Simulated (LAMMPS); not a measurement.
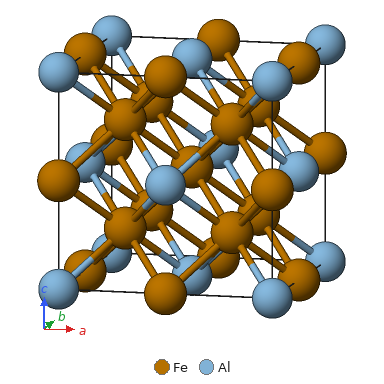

System: AlFe₃, space group Fm-3m (No. 225). The picture shows the conventional cell.

The given structure:
```
CELL_PARAMETERS angstrom
0.00000 2.88714 2.88714
2.88714 0.00000 2.88714
2.88714 2.88714 0.00000
ATOMIC_POSITIONS crystal
Fe 0.75000 0.75000 0.75000
Fe 0.25000 0.25000 0.25000
Fe 0.50000 0.50000 0.50000
Al 0.00000 0.00000 0.00000
```

How it was computed, with LAMMPS 22 Jul 2025 update 4: interatomic potential or force field; energies at scaled volumes of the given cell, shape and fractions fixed unless a setting frees them, counted from the fit's minimum, third-order Birch-Murnaghan fit.

- method: EAM
- potentials: Zhou04_create_eam

Describe the result: the energy and pressure against volume. The volume takes the values 11.31, 11.55, 11.79, 12.03, 12.27, 12.51, 12.76 Å³/atom.

A third-order Birch–Murnaghan fit gives V0 = 12.54 Å³/atom, B0 = 137 GPa and B′ = 6.4. The energy is 65.87 meV/atom at volume 11.31 Å³/atom and 1.59 meV/atom at 12.76 Å³/atom; the lowest computed point is at volume 12.51 Å³/atom (−0.10 meV/atom), in a single well. The pressure falls from 19.52 GPa at volume 11.31 Å³/atom to −2.46 GPa at 12.76 Å³/atom, and changes sign near 12.54 Å³/atom.

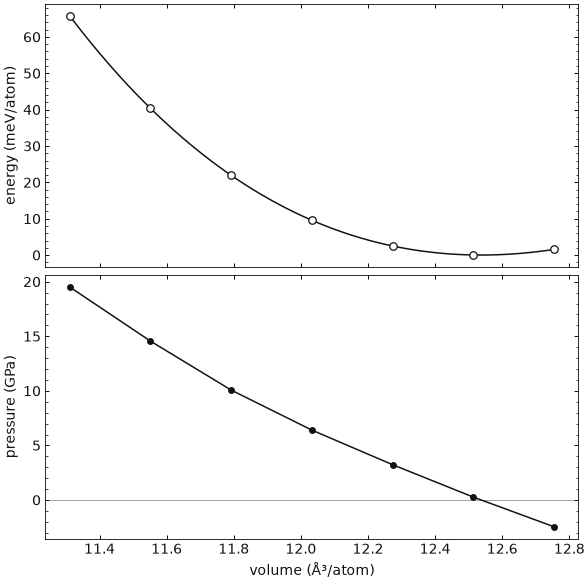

Note: cross terms by mixing rule.

The LAMMPS run behind this needed 0.15 s of wall time on one thread of Intel Xeon 6975P-C (Granite Rapids). The host was shared, so the time is rough.
